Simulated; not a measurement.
# Neighbours in LiF, shell by shell

LiF (space group Fm3̄m, No. 225), with a = 3.990 Å. The picture shows the structure after relaxing cell and atoms with r²SCAN.

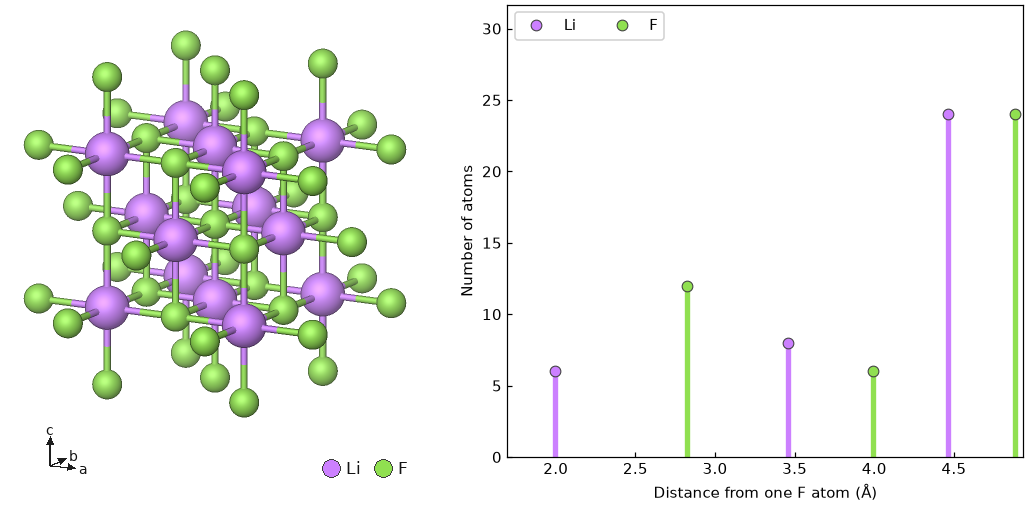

Counting outward from one F, the atoms come in shells: 6 Li at 1.99 Å, 12 F at 2.82 Å, 8 Li at 3.46 Å and 6 F at 3.99 Å. These are the distances at which a pair distribution function of the crystal peaks. The nearest other F atoms lie 2.82 Å away, 1.41 times as far as the first shell.

| distance (Å) | element | atoms |
| --- | --- | --- |
| 1.995 | Li | 6 |
| 2.821 | F | 12 |
| 3.455 | Li | 8 |
| 3.990 | F | 6 |
| 4.461 | Li | 24 |
| 4.886 | F | 24 |

Cost of the run (cell relaxation, r2SCAN, LiF, 2 atoms, k-mesh 12×12×12, cutoff 500 eV): 1.3 s of wall time on 8 threads of Arm Neoverse V2, shared host.
